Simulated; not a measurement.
# Na₂CdCl₄ seen along its three axes

Na₂CdCl₄ in the orthorhombic space group Pbam, a = 6.983 Å, b = 11.869 Å and c = 3.916 Å. Cell and atoms were relaxed with PBEsol.

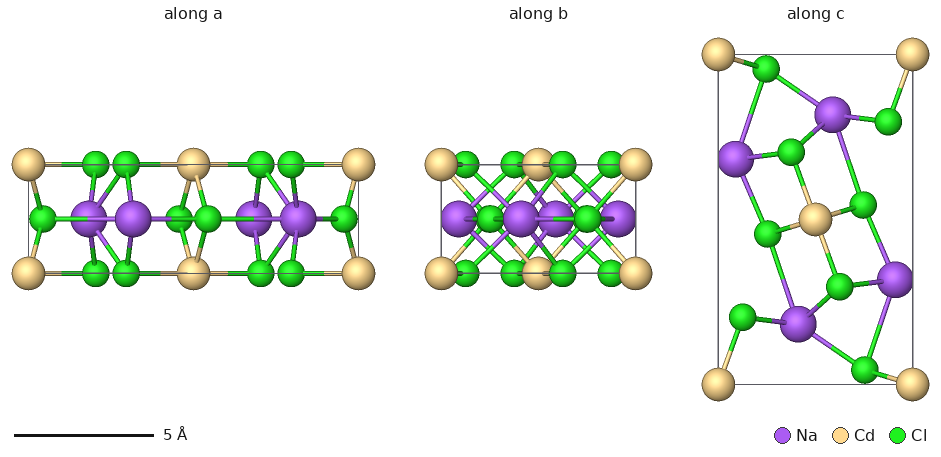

All three outlines are rectangles: b and c (11.87 by 3.92 Å) down a, a and c (6.98 by 3.92 Å) down b and a and b (6.98 by 11.87 Å) down c.

Atoms that lie behind one another merge in such a view: the 26 balls drawn show at 22 places down a, 22 places down b and 17 places down c.

The run says nothing on whether this crystal structure is the stable one.

Measured cost: 2.6 min on 1 thread of Arm Neoverse V1, shared host (cell relaxation, PBEsol, Na2CdCl4, 14 atoms, k-mesh 4×3×7, cutoff 420 eV).
